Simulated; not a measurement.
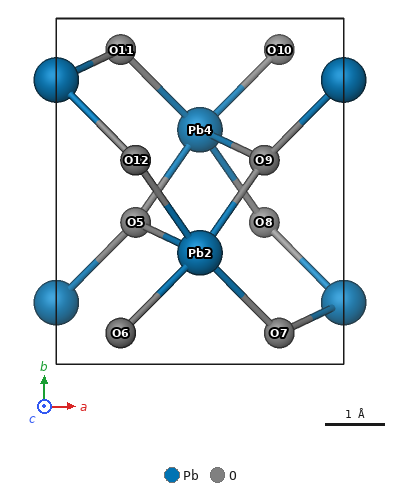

Figure 1. The structure as given in the input (ball-and-stick view of the cell of the calculation, along the c axis; atoms are numbered from 1 in the order of the input).

**Geometry relaxation of PbO₂ (part 1 of 2)**

System: PbO₂ (Pbcn, 12 atoms in the cell).
Method: DFT, PBE, plane-wave PAW, default files, scalar-relativistic, no spin polarisation.

The structure derives from an entry of the Crystallography Open Database. It belongs to a series of runs on one base structure; here: ions relaxed at fixed cell. Figures and captions count atoms from 1; the log counts them from 0 in places.

### Input
```yaml
crystal:
  lattice:
    - [4.947, 0.0, 0.0]
    - [0.0, 5.951, 0.0]
    - [0.0, 0.0, 5.497]
  atoms:
    - { symbol: Pb, position: [0.0, 0.178, 0.25] }
    - { symbol: Pb, position: [0.5, 0.322, 0.75] }
    - { symbol: Pb, position: [0.0, 0.822, 0.75] }
    - { symbol: Pb, position: [0.5, 0.678, 0.25] }
    - { symbol: O, position: [0.276, 0.41, 0.425] }
    - { symbol: O, position: [0.224, 0.09, 0.925] }
    - { symbol: O, position: [0.776, 0.09, 0.575] }
    - { symbol: O, position: [0.724, 0.41, 0.075] }
    - { symbol: O, position: [0.724, 0.59, 0.575] }
    - { symbol: O, position: [0.776, 0.91, 0.075] }
    - { symbol: O, position: [0.224, 0.91, 0.425] }
    - { symbol: O, position: [0.276, 0.59, 0.925] }
kpoints:
  mp_grid: { grid: [7, 6, 6] }
scf:
  occupations: { method: fermi_dirac, width: 0.05 }
hamiltonian:
  xc: pbe
  pseudopotentials: { kind: paw }
output:
  forces: true
  stress: true
  populations: true
  efg: { quadrupole_moments_barn: { O: -0.02558 }, contact_densities: true }
relax:
  f_tol: 0.02
  max_steps: 60
```

Machine: 1 thread of Arm Neoverse V2, 24 GiB of memory available, shared host.

Command:
```bash
dft run input.yaml --threads 1 --pin off --max-ram 3072MiB --backend cpu --events-out ev --progress --plain --runs-dir out
```

### Output
```
Warning: output.stress: scf.convergence.dr2_threshold = 1e-7 eV (the SCF's general default) is looser than the 1.2e-9 eV advised for a printed stress (1e-10 eV for each atom of the cell: 12). What an SCF threshold leaves in a stress goes as its square root, and in the free energy as the threshold itself, and one threshold admits the most on a small cell: of the crystals measured, under no hybrid functional and no lock of the moments, on runs that ended without the residual-converged pass, on stresses that held no estimate of that error, the worst erred by over 100 MPa in a component at 1e-7 eV an atom and by under 5 at 1e-10. Every solve of this run answers to scf.convergence.dr2_threshold, and the tensor of one is reported: a single SCF on the reported geometry and on this run's grids (its basis.xc_grid and basis.ecutrho_ratio typed), with scf.convergence.dr2_threshold at 1.2e-9 eV or tighter, prints it and tightens no other solve. Else set scf.convergence.dr2_threshold to 1.2e-9 eV or tighter. The threshold is an SCF's pass mark: one that does not reach it within its budget of iterations ends unconverged, or closes short of it on a stop that the run arms, and scf.convergence.dr2_threshold's page says what that costs each kind of run
Pb: output.efg is read without spin–orbit coupling, which moves field gradients at and beside such atoms by some per cent and up to a factor of two; PAW files take it under magnetization.noncollinear and magnetization.spin_orbit
Engine: dft, aarch64-unknown-linux-gnu
Pseudopotentials: kind: paw
Pseudopotential: Pb, paw, valence charge 14, recommended cutoff 420 eV (normal), Pb.paw
Pseudopotential: O, paw, valence charge 6, recommended cutoff 420 eV (normal), O.paw
Functional definition: PBE
  parameter kappa = 0.804
  parameter beta = 0.06672455060314922
  exchange = pbe_x(kappa = kappa, mu = beta*pi^2/3)
  correlation = pbe_c(beta = beta)
Crystal: 12 atoms, lattice volume = 161.829 Å³
Basis set: ecut = 420 eV, 3173 PW (Γ), exchange–correlation on 72×80×80 points (8 copies of the dense FFT grid, shifted against one another)
Bands: 64, of which v1, the nominal top of the filled ones, is band 52 counted from 1 (51 counted from 0)
Symmetry: 8 space group operations
Space group: Pbcn (ITA 60), of the structure as read, at distance tolerance 5.4e-5 Å
k-points: 64 of 252
Non-local potential: Pb, projectors of the file, l = 0: 2, l = 1: 2, l = 2: 2, l = 3: 2
Non-local potential: O, projectors of the file, l = 0: 2, l = 1: 2, l = 2: 1
PAW form: soft (Blöchl's): semilocal exchange-correlation on the pseudo side does not see the compensation charge
PAW one-centre angular grid: Pb, 590 points (default); XC on 64 Gauss nodes
PAW one-centre angular grid: O, 110 points (default); XC on 64 Gauss nodes
Initial density: superposition of atomic densities (neutral atoms: chi_scale 0, normalization atom), corrected by the library's trained network
Initial wavefunctions: pseudopotential atomic-orbital guess
Functional: x = pbe(κ = 0.804, μ = 0.2195149727645171), c = pbe(β = 0.06672455060314922)
SCF iter   1: F=—  HF=-52154.323467 eV  |F-HF|=—  |Δ(HF+E_count)|=         —  Δρ=2.98e-3  dr2=8.43e-3  ethr=1.77e-3  ⟨swp⟩=7.2  Hψ=19726  notcnv=0  defer=104
preconditioner: auto → Resta (q_TF=auto, 2.534 Å⁻¹)  ε∞=4.3  [insulator: Δε(μ)=0.154 eV  Ē_g=16.434 eV  σ=0.050 eV  W_gap=0.53  n_scr=42 (ndim 8)  ℏωp=29.8 eV  f_vac=0.042  D(μ)=0.50/eV (n_scr^D=0)  ε∞_Penn≈4.3]
SCF iter   2: F=—  HF=-52154.326177 eV  |F-HF|=—  |Δ(HF+E_count)|=   2.71e-3  Δρ=1.46e-3  dr2=1.76e-3  ethr=8.10e-6  ⟨swp⟩=2.6  Hψ=8127  notcnv=0  defer=290
SCF iter   3: F=—  HF=-52154.326640 eV  |F-HF|=—  |Δ(HF+E_count)|=   4.63e-4  Δρ=6.51e-4  dr2=5.40e-4  ethr=1.69e-6  ⟨swp⟩=2.1  Hψ=5207  notcnv=0  defer=290
SCF iter   4: F=—  HF=-52154.326861 eV  |F-HF|=—  |Δ(HF+E_count)|=   2.21e-4  Δρ=1.28e-4  dr2=2.89e-5  ethr=5.19e-7  ⟨swp⟩=2.1  Hψ=5338  notcnv=0  defer=290
iter 5 did not close the SCF: its close was put off for the readings that it lacked (scf_convergence_deferred on its scf_iter line)
SCF iter   5: F=-52154.326893 eV  HF=-52154.326891 eV  |F-HF|=2.31e-6  |Δ(HF+E_count)|=   2.98e-5  Δρ=3.24e-5  dr2=1.91e-6  ethr=2.78e-8  ⟨swp⟩=2.6  Hψ=7402  notcnv=0  defer=290
SCF iter   6: F=-52154.326894 eV  HF=-52154.326894 eV  |F-HF|=1.16e-7  |Δ(HF+E_count)|=   2.66e-6  Δρ=7.99e-6  dr2=1.09e-7  ethr=1.83e-9  ⟨swp⟩=2.9  Hψ=14099  notcnv=0
SCF 1 converged in 6 iterations: F = -52154.326894 eV  dr2 = 1.09e-7
  greatest PAW one-centre occupation: 0.988 electrons in one spin orbital (limit 2), on the Pb atom at site 3 (counted from 0), in its partial waves of l = 2
relax step   1: F+E_penalty+E_count = -52154.32689388 eV  Δ(F+E_penalty+E_count) = +0.000e0 eV  max|allowed force component| = 8.958e-1 eV/Å  Δτ_max = 0.0000 Å  (6 SCF iters, dr2 threshold 1.00e-5 eV, accepted)
Initial density: handed on by an earlier stage of this run
Initial wavefunctions: those handed on with the density
iter 1 solved again at ethr=1.41e-4 eV; its pass at ethr=3.10e-3 eV (dr2=1.47e-1 eV) is discarded
SCF iter   1: F=—  HF=-52154.582592 eV  |F-HF|=—  |Δ(HF+E_count)|=         —  Δρ=1.76e-2  dr2=1.46e-1  ethr=1.41e-4  ⟨swp⟩=2.0  Hψ=19287  notcnv=0  defer=446
preconditioner: auto → Resta (q_TF=auto, 2.534 Å⁻¹)  ε∞=4.3  [insulator: Δε(μ)=0.244 eV  Ē_g=16.403 eV  σ=0.050 eV  W_gap=0.83  n_scr=42 (ndim 8)  ℏωp=29.8 eV  f_vac=0.037  D(μ)=0.27/eV (n_scr^D=0)  ε∞_Penn≈4.3]
SCF iter   2: F=—  HF=-52154.558259 eV  |F-HF|=—  |Δ(HF+E_count)|=   2.43e-2  Δρ=8.75e-3  dr2=4.15e-2  ethr=1.40e-4  ⟨swp⟩=2.0  Hψ=3932  notcnv=0  defer=446
SCF iter   3: F=—  HF=-52154.551381 eV  |F-HF|=—  |Δ(HF+E_count)|=   6.88e-3  Δρ=1.07e-3  dr2=1.70e-3  ethr=3.99e-5  ⟨swp⟩=3.0  Hψ=7066  notcnv=0  defer=446
SCF iter   4: F=—  HF=-52154.551255 eV  |F-HF|=—  |Δ(HF+E_count)|=   1.27e-4  Δρ=5.97e-4  dr2=5.02e-4  ethr=1.63e-6  ⟨swp⟩=2.2  Hψ=7000  notcnv=0  defer=446
SCF iter   5: F=—  HF=-52154.551185 eV  |F-HF|=—  |Δ(HF+E_count)|=   6.94e-5  Δρ=1.39e-4  dr2=2.47e-5  ethr=4.82e-8  ⟨swp⟩=4.7  Hψ=18659  notcnv=0
SCF iter   6: F=-52154.551203 eV  HF=-52154.551202 eV  |F-HF|=9.47e-7  |Δ(HF+E_count)|=   1.70e-5  Δρ=3.45e-5  dr2=1.65e-6  ethr=2.38e-8  ⟨swp⟩=5.0  Hψ=13030  notcnv=0
SCF 2 converged in 6 iterations: F = -52154.551203 eV  dr2 = 1.65e-6
  greatest PAW one-centre occupation: 0.987 electrons in one spin orbital (limit 2), on the Pb atom at site 3 (counted from 0), in its partial waves of l = 2
relax step   2: F+E_penalty+E_count = -52154.55120311 eV  Δ(F+E_penalty+E_count) = -2.243e-1 eV  max|allowed force component| = 1.704e-1 eV/Å  Δτ_max = 0.1004 Å  (6 SCF iters, dr2 threshold 5.01e-5 eV, accepted)
SCF iter   1: F=—  HF=-52154.590846 eV  |F-HF|=—  |Δ(HF+E_count)|=         —  Δρ=5.62e-3  dr2=2.03e-2  ethr=1.22e-4  ⟨swp⟩=5.0  Hψ=11440  notcnv=0  defer=455
preconditioner: auto → Resta (q_TF=auto, 2.534 Å⁻¹)  ε∞=4.3  [insulator: Δε(μ)=0.228 eV  Ē_g=16.393 eV  σ=0.050 eV  W_gap=0.76  n_scr=42 (ndim 8)  ℏωp=29.8 eV  f_vac=0.037  D(μ)=0.32/eV (n_scr^D=0)  ε∞_Penn≈4.3]
SCF iter   2: F=—  HF=-52154.584511 eV  |F-HF|=—  |Δ(HF+E_count)|=   6.34e-3  Δρ=2.60e-3  dr2=4.25e-3  ethr=1.95e-5  ⟨swp⟩=2.1  Hψ=5958  notcnv=0  defer=455
SCF iter   3: F=—  HF=-52154.583553 eV  |F-HF|=—  |Δ(HF+E_count)|=   9.58e-4  Δρ=3.76e-4  dr2=2.22e-4  ethr=4.09e-6  ⟨swp⟩=2.2  Hψ=6809  notcnv=0  defer=455
SCF iter   4: F=—  HF=-52154.583658 eV  |F-HF|=—  |Δ(HF+E_count)|=   1.05e-4  Δρ=1.66e-4  dr2=3.69e-5  ethr=2.13e-7  ⟨swp⟩=3.0  Hψ=8264  notcnv=0  defer=455
SCF iter   5: F=—  HF=-52154.583650 eV  |F-HF|=—  |Δ(HF+E_count)|=   7.76e-6  Δρ=4.47e-5  dr2=2.64e-6  ethr=3.55e-8  ⟨swp⟩=2.3  Hψ=6611  notcnv=0  defer=455
SCF iter   6: F=-52154.583651 eV  HF=-52154.583651 eV  |F-HF|=2.34e-7  |Δ(HF+E_count)|=   1.27e-6  Δρ=1.19e-5  dr2=2.32e-7  ethr=1.74e-9  ⟨swp⟩=5.5  Hψ=15311  notcnv=0
SCF 3 converged in 6 iterations: F = -52154.583651 eV  dr2 = 2.32e-7
relax step   3: F+E_penalty+E_count = -52154.58365143 eV  Δ(F+E_penalty+E_count) = -3.245e-2 eV  max|allowed force component| = 1.679e-1 eV/Å  Δτ_max = 0.0274 Å  (6 SCF iters, dr2 threshold 1.81e-6 eV, accepted)
SCF iter   1: F=—  HF=-52154.599114 eV  |F-HF|=—  |Δ(HF+E_count)|=         —  Δρ=7.92e-3  dr2=3.36e-2  ethr=3.27e-4  ⟨swp⟩=5.0  Hψ=11475  notcnv=0  defer=462
preconditioner: auto → Resta (q_TF=auto, 2.534 Å⁻¹)  ε∞=4.3  [insulator: Δε(μ)=0.227 eV  Ē_g=16.328 eV  σ=0.050 eV  W_gap=0.72  n_scr=42 (ndim 8)  ℏωp=29.8 eV  f_vac=0.036  D(μ)=0.35/eV (n_scr^D=0)  ε∞_Penn≈4.3]
SCF iter   2: F=—  HF=-52154.591284 eV  |F-HF|=—  |Δ(HF+E_count)|=   7.83e-3  Δρ=3.66e-3  dr2=6.81e-3  ethr=3.23e-5  ⟨swp⟩=2.5  Hψ=8207  notcnv=0  defer=462
SCF iter   3: F=—  HF=-52154.590640 eV  |F-HF|=—  |Δ(HF+E_count)|=   6.44e-4  Δρ=1.03e-3  dr2=1.01e-3  ethr=6.55e-6  ⟨swp⟩=2.5  Hψ=7176  notcnv=0  defer=462
SCF iter   4: F=—  HF=-52154.590747 eV  |F-HF|=—  |Δ(HF+E_count)|=   1.07e-4  Δρ=2.68e-4  dr2=1.31e-4  ethr=9.74e-7  ⟨swp⟩=2.0  Hψ=5163  notcnv=0  defer=462
SCF iter   5: F=—  HF=-52154.590750 eV  |F-HF|=—  |Δ(HF+E_count)|=   3.41e-6  Δρ=5.41e-5  dr2=5.27e-6  ethr=1.26e-7  ⟨swp⟩=3.0  Hψ=8025  notcnv=0  defer=462
SCF iter   6: F=-52154.590755 eV  HF=-52154.590755 eV  |F-HF|=4.10e-7  |Δ(HF+E_count)|=   4.57e-6  Δρ=1.29e-5  dr2=3.24e-7  ethr=1.70e-9  ⟨swp⟩=5.3  Hψ=15393  notcnv=0
SCF 4 converged in 6 iterations: F = -52154.590755 eV  dr2 = 3.24e-7
relax step   4: F+E_penalty+E_count = -52154.59075535 eV  Δ(F+E_penalty+E_count) = -7.104e-3 eV  max|allowed force component| = 4.930e-2 eV/Å  Δτ_max = 0.0343 Å  (6 SCF iters, dr2 threshold 1.76e-6 eV, accepted)
SCF iter   1: F=—  HF=-52154.594807 eV  |F-HF|=—  |Δ(HF+E_count)|=         —  Δρ=3.20e-3  dr2=4.19e-3  ethr=5.73e-5  ⟨swp⟩=3.1  Hψ=9427  notcnv=0  defer=462
preconditioner: auto → Resta (q_TF=auto, 2.534 Å⁻¹)  ε∞=4.3  [insulator: Δε(μ)=0.234 eV  Ē_g=16.353 eV  σ=0.050 eV  W_gap=0.75  n_scr=42 (ndim 8)  ℏωp=29.8 eV  f_vac=0.037  D(μ)=0.32/eV (n_scr^D=0)  ε∞_Penn≈4.3]
SCF iter   2: F=—  HF=-52154.594182 eV  |F-HF|=—  |Δ(HF+E_count)|=   6.25e-4  Δρ=1.57e-3  dr2=1.12e-3  ethr=4.03e-6  ⟨swp⟩=2.1  Hψ=6043  notcnv=0  defer=462
SCF iter   3: F=—  HF=-52154.594099 eV  |F-HF|=—  |Δ(HF+E_count)|=   8.25e-5  Δρ=4.27e-4  dr2=1.92e-4  ethr=1.08e-6  ⟨swp⟩=2.7  Hψ=6452  notcnv=0  defer=462
SCF iter   4: F=—  HF=-52154.594057 eV  |F-HF|=—  |Δ(HF+E_count)|=   4.22e-5  Δρ=9.61e-5  dr2=9.48e-6  ethr=1.84e-7  ⟨swp⟩=2.0  Hψ=5014  notcnv=0  defer=462
SCF iter   5: F=—  HF=-52154.594244 eV  |F-HF|=—  |Δ(HF+E_count)|=   1.87e-4  Δρ=2.08e-5  dr2=7.71e-7  ethr=9.12e-9  ⟨swp⟩=2.0  Hψ=5233  notcnv=0  defer=462
SCF iter   6: F=-52154.594244 eV  HF=-52154.594244 eV  |F-HF|=3.19e-8  |Δ(HF+E_count)|=   7.24e-7  Δρ=4.11e-6  dr2=2.17e-8  ethr=9.62e-11  ⟨swp⟩=6.0  Hψ=16715  notcnv=0
SCF 5 converged in 6 iterations: F = -52154.594244 eV  dr2 = 2.17e-8
relax step   5: F+E_penalty+E_count = -52154.59424443 eV  Δ(F+E_penalty+E_count) = -3.489e-3 eV  max|allowed force component| = 1.062e-2 eV/Å  Δτ_max = 0.0168 Å  (6 SCF iters, accepted)
```

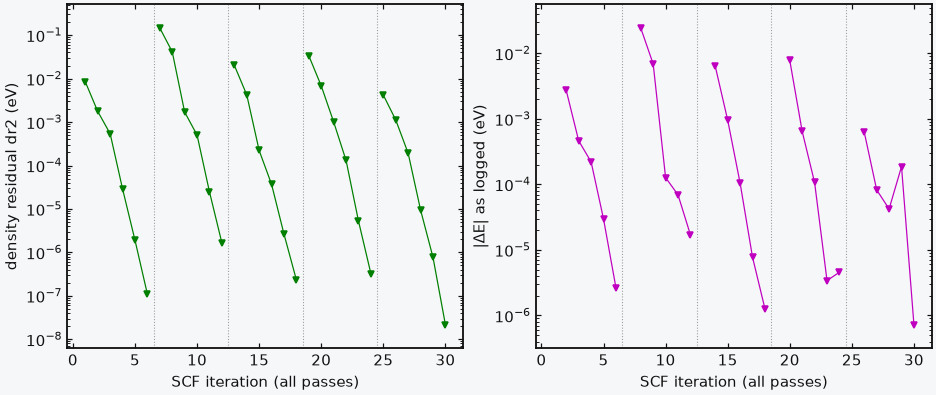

Figure 2. Convergence of the self-consistent field: density residual dr2 and size of the energy change against the SCF iteration. The dotted lines part the SCF passes of the relaxation: geometry steps, rejected trials and re-solves on a re-selected basis. The 5 passes take 6 iterations each, 30 in all.

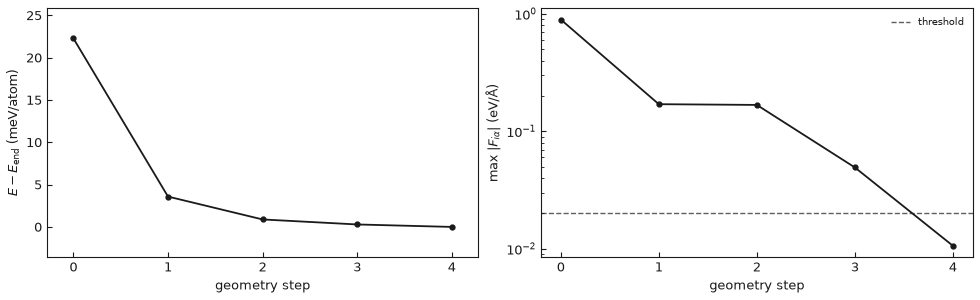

Figure 3. Progress of the relaxation, step by step (the first geometry is step 0 here and step 1 in the log).

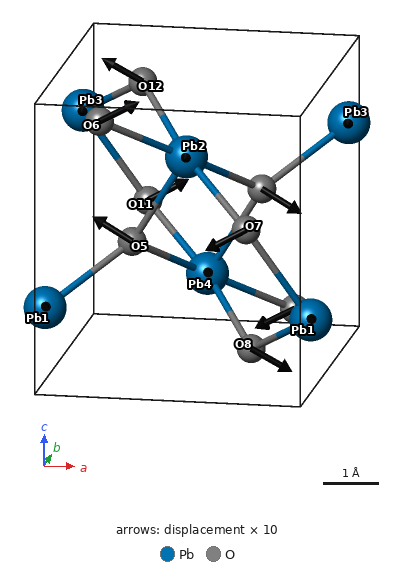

Figure 4. The starting structure with the displacements as black arrows, magnified 10 times (ball-and-stick view of the cell of the calculation, seen slightly off an axis). The largest moves, 0.087 Å, are those of 8 atoms (O5, O6, O7, O8 and others). By element the largest moves are O 0.087 Å, Pb 0.017 Å. The lattice vectors keep their values. Distances before and after: Pb1–O10 2.167 → 2.234 Å, Pb1–O5 2.167 → 2.132 Å, Pb1–O6 2.167 → 2.178 Å. Among the angles that change: O6–Pb3–O7 85.2° → 88.1°, O6–Pb3–O9 171.1° → 173.7°, O6–Pb3–O11 85.8° → 83.8°. The space group stays Pbcn (No. 60). The energy falls by 22.3 meV per atom in 4 geometry steps. The largest force component goes from 0.9 to 0.011 eV/Å. (Atoms are counted from 1 in the order of the input.)

```
NSCF: frozen V_eff on 64 k-points
the band table was solved once a step of the walk had ended and its energy, with any forces and stress, was formed, with the checks that follow a solve (20811 applications of the Hamiltonian). They found nothing against the state; the energy, forces and stress were not computed again (output.eigenvalues in the input reference)
SCF converged after 6 iterations
Free energy (F): -52154.594244 eV
Harris-Foulkes:  -52154.594244 eV  (|F-HF|=3.19e-8)
Internal energy: -52154.589454 eV  (E = F + TS)
E sigma→0 (E₀):  -52154.591849 eV
Entropy (-TS):   -0.004790 eV (-0.399 meV/atom)
Fermi energy:    8.746325 eV
--- Per-component energies (eV) ---
  E_band       = -91.505262
  E_kinetic    = 2566.972655
  E_local      = -6460.047148  (includes V_loc(G=0)·N_el)
  E_nonlocal   = 1808.712713
  E_hartree    = 2478.565108
  E_xc         = -1454.500951
  E_vxc        = -1262.049196  (∫ρ·V_xc dr)
  E_paw        = -42936.589847  (= ΣΔE_a)
  E_vpaw       = -1702.247870  (= ΣTr[D̂ρ^β])
  E_aug_tail   = 0.019392  (compensation charges beyond the density's cutoff)
  E_ewald      = -8157.721376
  E_smearing   = -0.004790  (= −TS)
  E_closure    = -0.000000  (closes the sum)
  Σ components = -52154.594244   (vs F -52154.594244, Δ=0.00e0)
```

The run behind this (12 atoms in its input) took 3 min on one thread of Arm Neoverse V2. The machine was shared with other jobs. The program was a development build.
